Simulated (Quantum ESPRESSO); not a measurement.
**Magnetic state of YSi2Ir2 from several starts**

Aim: find out which collinear order of YSi2Ir2 costs least.

Main program and level: Quantum ESPRESSO 7.5; PBE; plane waves with GBRV 1.5 PBE potentials, no spin-orbit coupling.

The database entry behind the starting cell differs from later determinations by our own check (c about 0.9 % long), so it need not match the best structure at ambient conditions.

### Step 1. The starting structure

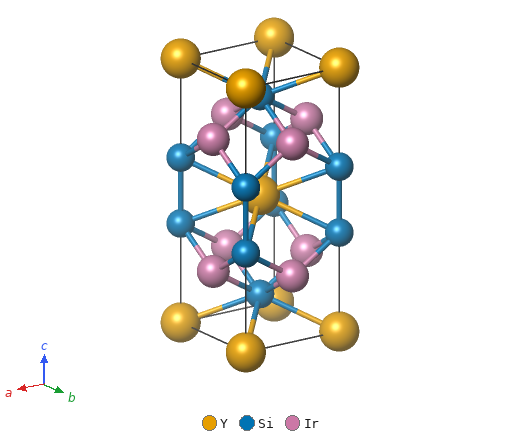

The starting structure, seen from a free direction (yttrium orange, silicon blue, iridium pink). This picture shows the conventional cell, with its axes. Some periodic images of atoms are drawn too.

The cell comes from the Crystallography Open Database.

### Step 2. Run 1 (ferro ++)

The signs are those of the starting moments on the seeded atoms, the atoms that are given a moment.

pw.in reads:

```
&CONTROL
  calculation = 'scf'
  prefix = 'pwscf'
  outdir = './tmp'
  pseudo_dir = './pseudo'
  disk_io = 'nowf'
/
&SYSTEM
  ibrav = 0
  celldm(1) = 8
  nat = 5
  ntyp = 3
  ecutwfc = 40
  ecutrho = 280
  nbnd = 35
  occupations = 'smearing'
  smearing = 'fd'
  degauss = 0.00367493
  nspin = 2
  starting_magnetization(1) = 0
  starting_magnetization(2) = 0
  starting_magnetization(3) = 0.0667
/
&ELECTRONS
  conv_thr = 1d-08
  electron_maxstep = 150
  mixing_beta = 0.3
/
ATOMIC_SPECIES
Y      88.9058 y_pbe_v1.4.uspp.F.UPF
Si     28.0850 si_pbe_v1.uspp.F.UPF
Ir    192.2170 ir_pbe_v1.2.uspp.F.UPF
CELL_PARAMETERS alat
  -0.4783369252959    0.4783369252959    1.1698585790261
   0.4783369252959   -0.4783369252959    1.1698585790261
   0.4783369252959    0.4783369252959   -1.1698585790261
ATOMIC_POSITIONS crystal
Y       0.0000000000    0.0000000000    0.0000000000
Si      0.3750000000    0.3750000000    0.0000000000
Si      0.6250000000    0.6250000000    0.0000000000
Ir      0.7500000000    0.2500000000    0.5000000000
Ir      0.2500000000    0.7500000000    0.5000000000
K_POINTS automatic
10 10 10 0 0 0
```

On the command line:

```bash
OMP_NUM_THREADS=1 mpirun -n 4 pw.x -nk 4 -in pw.in > pw.out
```

Log:

```text
Program PWSCF v.7.5 starts

     Message from routine setup:
     using ibrav=0 with symmetry is DISCOURAGED, use correct ibrav instead

     K-points division:     npool     =       4
     Subspace diagonalization in iterative solution of the eigenvalue problem:

     G-vector sticks info
     --------------------
     sticks:   dense  smooth     PW     G-vecs:    dense   smooth      PW
     Sum        2245    1285    451                43425    18809    3903

     Using Slab Decomposition

     bravais-lattice index     =            0
     lattice parameter (alat)  =       8.0000  a.u.
     unit-cell volume          =     548.1900 (a.u.)^3
     number of atoms/cell      =            5
     number of atomic types    =            3
     number of electrons       =        49.00
     number of Kohn-Sham states=           35
     kinetic-energy cutoff     =      40.0000  Ry
     charge density cutoff     =     280.0000  Ry
     scf convergence threshold =      1.0E-08
     mixing beta               =       0.3000
     number of iterations used =            8  plain     mixing
     Exchange-correlation= SLA  PW   PBE  PBE
                           (   1   4   3   4   0   0   0)

     celldm(1)=   8.000000  celldm(2)=   0.000000  celldm(3)=   0.000000
     celldm(4)=   0.000000  celldm(5)=   0.000000  celldm(6)=   0.000000

     crystal axes: (cart. coord. in units of alat)
               a(1) = (  -0.478337   0.478337   1.169859 )
               a(2) = (   0.478337  -0.478337   1.169859 )
               a(3) = (   0.478337   0.478337  -1.169859 )

     reciprocal axes: (cart. coord. in units 2 pi/alat)
               b(1) = ( -0.000000  1.045288  0.427402 )
               b(2) = (  1.045288 -0.000000  0.427402 )
               b(3) = (  1.045288  1.045288  0.000000 )

     PseudoPot. # 1 for Y  read from file:
     y_pbe_v1.4.uspp.F.UPF
     Pseudo is Ultrasoft + core correction, Zval = 11.0
     Generated by new atomic code, or converted to UPF format
     Using radial grid of  885 points,  6 beta functions with:
                l(1) =   0
                l(2) =   0
                l(3) =   1
                l(4) =   1
                l(5) =   2
                l(6) =   2
     Q(r) pseudized with  8 coefficients,  rinner =    1.200   1.200   1.200
                                                       1.200   1.200

     PseudoPot. # 2 for Si read from file:
     si_pbe_v1.uspp.F.UPF
     Pseudo is Ultrasoft + core correction, Zval =  4.0
     Generated by new atomic code, or converted to UPF format
     Using radial grid of  899 points,  6 beta functions with:
                l(1) =   0
                l(2) =   0
                l(3) =   1
                l(4) =   1
                l(5) =   2
                l(6) =   2
     Q(r) pseudized with  8 coefficients,  rinner =    0.900   0.900   0.900
                                                       0.900   0.900

     PseudoPot. # 3 for Ir read from file:
     ir_pbe_v1.2.uspp.F.UPF
     Pseudo is Ultrasoft + core correction, Zval = 15.0
     Generated by new atomic code, or converted to UPF format
     Using radial grid of  983 points,  7 beta functions with:
                l(1) =   0
                l(2) =   0
                l(3) =   1
                l(4) =   1
                l(5) =   1
                l(6) =   2
                l(7) =   2
     Q(r) pseudized with  8 coefficients,  rinner =    1.400   1.400   1.400
                                                       1.400   1.400

     atomic species   valence    mass     pseudopotential
     Y                11.00    88.90580     Y ( 1.00)
     Si                4.00    28.08500     Si( 1.00)
     Ir               15.00   192.21700     Ir( 1.00)

     Starting magnetic structure
     atomic species   magnetization
     Y               0.000
     Si              0.000
     Ir              0.067

     16 Sym. Ops., with inversion, found

   Cartesian axes

     site n.     atom                  positions (alat units)
         1        Y      tau(   1) = (   0.0000000   0.0000000   0.0000000  )
         2        Si     tau(   2) = (   0.0000000   0.0000000   0.8773939  )
         3        Si     tau(   3) = (   0.0000000   0.0000000   1.4623232  )
         4        Ir     tau(   4) = (   0.0000000   0.4783369   0.5849293  )
         5        Ir     tau(   5) = (   0.4783369   0.0000000   0.5849293  )

     number of k points=   102  Fermi-Dirac smearing, width (Ry)=  0.0037

     Number of k-points >= 100: set verbosity='high' to print them.

     Dense  grid:    43425 G-vectors     FFT dimensions: (  60,  60,  60)

     Smooth grid:    18809 G-vectors     FFT dimensions: (  45,  45,  45)

     Generating pointlists ...
     new r_m :   0.3040 (alat units)  2.4321 (a.u.) for type    1
     new r_m :   0.2313 (alat units)  1.8502 (a.u.) for type    2
     new r_m :   0.2313 (alat units)  1.8502 (a.u.) for type    3

     Initial potential from superposition of free atoms

     starting charge      47.9941, renormalised to      49.0000

     negative rho (up, down):  3.899E-01 3.408E-01
     Starting wfcs are   45 randomized atomic wfcs

     Self-consistent Calculation

     iteration #  1     ecut=    40.00 Ry     beta= 0.30
     Davidson diagonalization with overlap
     ethr =  1.00E-02,  avg # of iterations =  3.5

     negative rho (up, down):  3.536E-01 3.147E-01

     total energy              =    -475.24350084 Ry
     estimated scf accuracy    <       3.26396555 Ry

     total magnetization       =     0.43 Bohr mag/cell
     absolute magnetization    =     0.62 Bohr mag/cell

     iteration #  2     ecut=    40.00 Ry     beta= 0.30
     Davidson diagonalization with overlap
     ethr =  6.66E-03,  avg # of iterations =  2.0

     negative rho (up, down):  3.502E-01 3.162E-01

     total energy              =    -475.87269005 Ry
     estimated scf accuracy    <       0.69665863 Ry

     total magnetization       =     0.41 Bohr mag/cell
     absolute magnetization    =     0.53 Bohr mag/cell

     iteration #  3     ecut=    40.00 Ry     beta= 0.30
     Davidson diagonalization with overlap
     ethr =  1.42E-03,  avg # of iterations =  1.2

     negative rho (up, down):  3.329E-01 3.124E-01

     total energy              =    -475.94792069 Ry
     estimated scf accuracy    <       0.07503653 Ry

     total magnetization       =     0.13 Bohr mag/cell
     absolute magnetization    =     0.31 Bohr mag/cell

     [... further iterations left out ...]

     iteration # 10     ecut=    40.00 Ry     beta= 0.30
     Davidson diagonalization with overlap
     ethr =  3.46E-09,  avg # of iterations =  4.6

     negative rho (up, down):  3.185E-01 3.184E-01

     total energy              =    -475.96203320 Ry
     estimated scf accuracy    <       0.00000049 Ry

     total magnetization       =     0.00 Bohr mag/cell
     absolute magnetization    =     0.00 Bohr mag/cell

     iteration # 11     ecut=    40.00 Ry     beta= 0.30
     Davidson diagonalization with overlap
     ethr =  1.01E-09,  avg # of iterations =  2.0

     negative rho (up, down):  3.184E-01 3.184E-01

     total energy              =    -475.96203345 Ry
     estimated scf accuracy    <       0.00000002 Ry

     total magnetization       =     0.00 Bohr mag/cell
     absolute magnetization    =     0.00 Bohr mag/cell

     iteration # 12     ecut=    40.00 Ry     beta= 0.30
     Davidson diagonalization with overlap
     ethr =  4.92E-11,  avg # of iterations =  4.2

     negative rho (up, down):  3.184E-01 3.184E-01

     total energy              =    -475.96203352 Ry
     estimated scf accuracy    <       0.00000001 Ry

     total magnetization       =     0.00 Bohr mag/cell
     absolute magnetization    =     0.00 Bohr mag/cell

     iteration # 13     ecut=    40.00 Ry     beta= 0.30
     Davidson diagonalization with overlap
     ethr =  3.06E-11,  avg # of iterations =  2.1

     negative rho (up, down):  3.184E-01 3.184E-01

     Magnetic moment per site  (integrated on atomic sphere of radius R)
     atom   1 (R=0.304)  charge=  8.9621  magn=  0.0001
     atom   2 (R=0.231)  charge=  1.9799  magn=  0.0000
     atom   3 (R=0.231)  charge=  1.9799  magn=  0.0000
     atom   4 (R=0.231)  charge= 11.6366  magn=  0.0000
     atom   5 (R=0.231)  charge= 11.6366  magn=  0.0000

     End of self-consistent calculation

     Number of k-points >= 100: set verbosity='high' to print the bands.

     the Fermi energy is    16.4159 ev

!    total energy              =    -475.96203356 Ry
     estimated scf accuracy    <          3.7E-10 Ry
     smearing contrib. (-TS)   =      -0.00104575 Ry
     internal energy E=F+TS    =    -475.96098781 Ry

     The total energy is F=E-TS. E is the sum of the following terms:
     one-electron contribution =    -104.47983032 Ry
     hartree contribution      =      83.41762709 Ry
     xc contribution           =    -137.37393742 Ry
     ewald contribution        =    -317.52484715 Ry

     total magnetization       =     0.00 Bohr mag/cell
     absolute magnetization    =     0.00 Bohr mag/cell

     convergence has been achieved in  13 iterations

=------------------------------------------------------------------------------=
   JOB DONE.
=------------------------------------------------------------------------------=
```

Run time: 3 min. Hardware: 4 MPI ranks of Arm Neoverse V1, shared host; peak memory 0.81 GiB.

Spin moment in the atom's sphere by atom:

| atom | spin moment in the atom's sphere (μB) |
| --- | --- |
| Y1 | 0.0001 |
| Si2 | 0.0000 |
| Si3 | 0.0000 |
| Ir4 | 0.0000 |
| Ir5 | 0.0000 |

Read from the output:

```yaml
smearing_term_ts: 0.01423 eV
magnetization: 0 μB
absolute_magnetization: 0 μB
final_state: non-magnetic
```

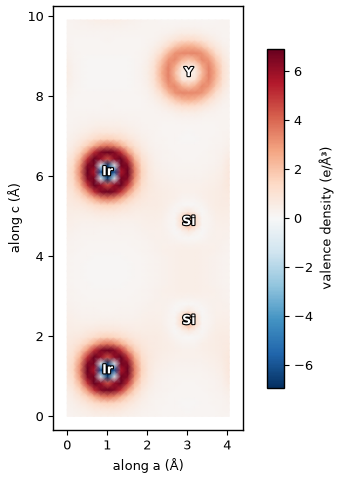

Valence density in the ac plane of the conventional cell at fractional y = 0.000, with atoms of Y and Si and Ir within 0.2 Å of it. It is the smooth field of the valence electrons, not physical close to the nuclei. The map starts off the cell's origin, so that atoms lie inside it.

### Step 3. Run 2, typed as antiferro q=(0,0,1/2) +−−+

This order needs a doubled cell of 10 atoms. The wavevector q is in fractions of the reciprocal vectors of the crystal's primitive cell, as the cells of these inputs are built from it; moments change sign between cells as cos(2π q·R).

pw.in reads:

```
&CONTROL
  calculation = 'scf'
  prefix = 'pwscf'
  outdir = './tmp'
  pseudo_dir = './pseudo'
  disk_io = 'nowf'
/
&SYSTEM
  ibrav = 0
  celldm(1) = 8
  nat = 10
  ntyp = 4
  ecutwfc = 40
  ecutrho = 280
  nbnd = 63
  occupations = 'smearing'
  smearing = 'fd'
  degauss = 0.00367493
  nspin = 2
  starting_magnetization(1) = 0
  starting_magnetization(2) = 0
  starting_magnetization(3) = 0.0667
  starting_magnetization(4) = -0.0667
/
&ELECTRONS
  conv_thr = 2d-08
  electron_maxstep = 150
  mixing_beta = 0.3
/
ATOMIC_SPECIES
Y      88.9058 y_pbe_v1.4.uspp.F.UPF
Si     28.0850 si_pbe_v1.uspp.F.UPF
Ir1   192.2170 ir_pbe_v1.2.uspp.F.UPF
Ir2   192.2170 ir_pbe_v1.2.uspp.F.UPF
CELL_PARAMETERS alat
  -0.4783369252959    0.4783369252959    1.1698585790261
   0.4783369252959   -0.4783369252959    1.1698585790261
   0.9566738505918    0.9566738505918   -2.3397171580523
ATOMIC_POSITIONS crystal
Y       0.0000000000    0.0000000000    0.0000000000
Y       0.0000000000    0.0000000000    0.5000000000
Si      0.3750000000    0.3750000000    0.0000000000
Si      0.3750000000    0.3750000000    0.5000000000
Si      0.6250000000    0.6250000000    0.0000000000
Si      0.6250000000    0.6250000000    0.5000000000
Ir1     0.7500000000    0.2500000000    0.2500000000
Ir2     0.7500000000    0.2500000000    0.7500000000
Ir2     0.2500000000    0.7500000000    0.2500000000
Ir1     0.2500000000    0.7500000000    0.7500000000
K_POINTS automatic
10 10 5 0 0 0
```

Log:

```text
[banner, memory and clock lines left out]
Program PWSCF v.7.5 starts

     Message from routine setup:
     using ibrav=0 with symmetry is DISCOURAGED, use correct ibrav instead

     bravais-lattice index     =            0
     lattice parameter (alat)  =       8.0000  a.u.
     unit-cell volume          =    1096.3801 (a.u.)^3
     number of atoms/cell      =           10
     number of atomic types    =            4
     number of electrons       =        98.00
     number of Kohn-Sham states=           63
     kinetic-energy cutoff     =      40.0000  Ry
     charge density cutoff     =     280.0000  Ry
     scf convergence threshold =      2.0E-08
     mixing beta               =       0.3000
     number of iterations used =            8  plain     mixing
     Exchange-correlation= SLA  PW   PBE  PBE
                           (   1   4   3   4   0   0   0)

     celldm(1)=   8.000000  celldm(2)=   0.000000  celldm(3)=   0.000000
     celldm(4)=   0.000000  celldm(5)=   0.000000  celldm(6)=   0.000000

     crystal axes: (cart. coord. in units of alat)
               a(1) = (  -0.478337   0.478337   1.169859 )
               a(2) = (   0.478337  -0.478337   1.169859 )
               a(3) = (   0.956674   0.956674  -2.339717 )

     reciprocal axes: (cart. coord. in units 2 pi/alat)
               b(1) = (  0.000000  1.045288  0.427402 )
               b(2) = (  1.045288  0.000000  0.427402 )
               b(3) = (  0.522644  0.522644  0.000000 )

     PseudoPot. # 1 for Y  read from file:
     y_pbe_v1.4.uspp.F.UPF
     Pseudo is Ultrasoft + core correction, Zval = 11.0

     PseudoPot. # 2 for Si read from file:
     si_pbe_v1.uspp.F.UPF
     Pseudo is Ultrasoft + core correction, Zval =  4.0

     PseudoPot. # 3 for Ir read from file:
     ir_pbe_v1.2.uspp.F.UPF
     Pseudo is Ultrasoft + core correction, Zval = 15.0

     PseudoPot. # 4 for Ir read from file:
     ir_pbe_v1.2.uspp.F.UPF
     Pseudo is Ultrasoft + core correction, Zval = 15.0

     atomic species   valence    mass     pseudopotential
     Y                11.00    88.90580     Y ( 1.00)
     Si                4.00    28.08500     Si( 1.00)
     Ir1              15.00   192.21700     Ir( 1.00)
     Ir2              15.00   192.21700     Ir( 1.00)

     Starting magnetic structure
     atomic species   magnetization
     Y               0.000
     Si              0.000
     Ir1             0.067
     Ir2            -0.067

      8 Sym. Ops., with inversion, found ( 4 have fractional translation)

   Cartesian axes

     site n.     atom                  positions (alat units)
         1        Y      tau(   1) = (   0.0000000   0.0000000   0.0000000  )
         2        Y      tau(   2) = (   0.4783369   0.4783369  -1.1698586  )
         3        Si     tau(   3) = (   0.0000000   0.0000000   0.8773939  )
         4        Si     tau(   4) = (   0.4783369   0.4783369  -0.2924646  )
         5        Si     tau(   5) = (   0.0000000   0.0000000   1.4623232  )
         6        Si     tau(   6) = (   0.4783369   0.4783369   0.2924646  )
         7        Ir1    tau(   7) = (   0.0000000   0.4783369   0.5849293  )
         8        Ir2    tau(   8) = (   0.4783369   0.9566739  -0.5849293  )
         9        Ir2    tau(   9) = (   0.4783369   0.0000000   0.5849293  )
        10        Ir1    tau(  10) = (   0.9566739   0.4783369  -0.5849293  )

     number of k points=    93  Fermi-Dirac smearing, width (Ry)=  0.0037
                       cart. coord. in units 2pi/alat
        k(    1) = (   0.0000000   0.0000000   0.0000000), wk =   0.0020000
        k(    2) = (   0.1045288   0.1045288   0.0000000), wk =   0.0040000
        k(    3) = (   0.2090577   0.2090577   0.0000000), wk =   0.0040000
        k(    4) = (   0.1045288   0.0000000   0.0427402), wk =   0.0160000
        k(    5) = (   0.2090577   0.1045288   0.0427402), wk =   0.0160000
        [... 88 further k-points ...]

     Dense  grid:    86777 G-vectors     FFT dimensions: (  60,  60, 120)

     Smooth grid:    37595 G-vectors     FFT dimensions: (  45,  45,  90)

     Generating pointlists ...
     new r_m :   0.3040 (alat units)  2.4321 (a.u.) for type    1
     new r_m :   0.2313 (alat units)  1.8502 (a.u.) for type    2
     new r_m :   0.2313 (alat units)  1.8502 (a.u.) for type    3
     new r_m :   0.2313 (alat units)  1.8502 (a.u.) for type    4

     Initial potential from superposition of free atoms

     starting charge      95.9883, renormalised to      98.0000

     negative rho (up, down):  7.307E-01 7.307E-01
     Starting wfcs are   90 randomized atomic wfcs

     Self-consistent Calculation

     iteration #  1     ecut=    40.00 Ry     beta= 0.30
     Davidson diagonalization with overlap
     ethr =  1.00E-02,  avg # of iterations =  2.4

     negative rho (up, down):  6.691E-01 6.691E-01

     total energy              =    -950.56115016 Ry
     estimated scf accuracy    <       6.34018976 Ry

     total magnetization       =     0.00 Bohr mag/cell
     absolute magnetization    =     1.23 Bohr mag/cell

     iteration #  2     ecut=    40.00 Ry     beta= 0.30
     Davidson diagonalization with overlap
     ethr =  6.47E-03,  avg # of iterations =  2.0

     negative rho (up, down):  6.651E-01 6.651E-01

     total energy              =    -951.79633125 Ry
     estimated scf accuracy    <       1.11403481 Ry

     total magnetization       =     0.00 Bohr mag/cell
     absolute magnetization    =     1.01 Bohr mag/cell

     [... further iterations left out ...]

     iteration # 13     ecut=    40.00 Ry     beta= 0.30
     Davidson diagonalization with overlap
     ethr =  3.32E-11,  avg # of iterations =  4.2

     negative rho (up, down):  6.369E-01 6.369E-01

     total energy              =    -951.92406707 Ry
     estimated scf accuracy    <       0.00000006 Ry

     total magnetization       =    -0.00 Bohr mag/cell
     absolute magnetization    =     0.00 Bohr mag/cell

     iteration # 14     ecut=    40.00 Ry     beta= 0.30
     Davidson diagonalization with overlap
     ethr =  3.32E-11,  avg # of iterations =  3.7

     negative rho (up, down):  6.369E-01 6.369E-01

     Magnetic moment per site  (integrated on atomic sphere of radius R)
     atom   1 (R=0.304)  charge=  8.9621  magn= -0.0000
     atom   2 (R=0.304)  charge=  8.9621  magn= -0.0000
     atom   3 (R=0.231)  charge=  1.9799  magn= -0.0000
     atom   4 (R=0.231)  charge=  1.9799  magn= -0.0000
     atom   5 (R=0.231)  charge=  1.9799  magn= -0.0000
     atom   6 (R=0.231)  charge=  1.9799  magn= -0.0000
     atom   7 (R=0.231)  charge= 11.6367  magn=  0.0000
     atom   8 (R=0.231)  charge= 11.6367  magn= -0.0000
     atom   9 (R=0.231)  charge= 11.6367  magn= -0.0000
     atom  10 (R=0.231)  charge= 11.6367  magn=  0.0000

     End of self-consistent calculation

     Number of k-points >= 100: set verbosity='high' to print the bands.

     the Fermi energy is    16.4159 ev

!    total energy              =    -951.92406712 Ry
     estimated scf accuracy    <          5.3E-09 Ry
     smearing contrib. (-TS)   =      -0.00209141 Ry
     internal energy E=F+TS    =    -951.92197570 Ry

     The total energy is F=E-TS. E is the sum of the following terms:
     one-electron contribution =    -208.96047422 Ry
     hartree contribution      =     166.83614155 Ry
     xc contribution           =    -274.74794874 Ry
     ewald contribution        =    -635.04969430 Ry

     total magnetization       =    -0.00 Bohr mag/cell
     absolute magnetization    =     0.00 Bohr mag/cell

     convergence has been achieved in  14 iterations
```

Wall time 14 min (4 MPI ranks); peak memory 1.8 GiB.

The spin moment in the atom's sphere vanishes on all atoms.

This step gave:

| Quantity | Value |
| --- | --- |
| smearing term TS | 0.02846 eV |
| magnetization | 0 μB |
| absolute magnetization | 0 μB |
| final state | non-magnetic |

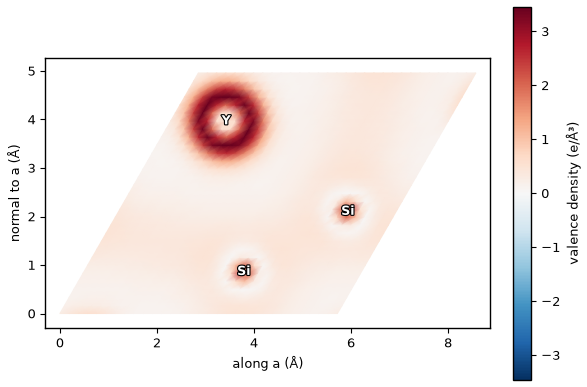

Valence density in the ab plane at fractional z = 0.000, with atoms of Y and Si within 0.2 Å of it. It is the smooth field of the valence electrons, not physical close to the nuclei. The map starts off the cell's origin, so that atoms lie inside it.

(Part 1 of 2 ends here.)

[Logs and program files are shortened in this print: banners, set-up blocks, solver, clock and traceback lines can be left out without a mark of their own.]

[Logs are printed without paths, hosts, clocks, repeated set-up lines and the standing remarks that a program may print on its own settings, such as how far it seeks lower states.]

[Hosts, paths, dates, database ids (printed as entryN), source tags and the programs' standing remarks are cut or masked in the printed files.]

[Where a cell is said to come from a database of computed structures, the database is the Materials Project.]
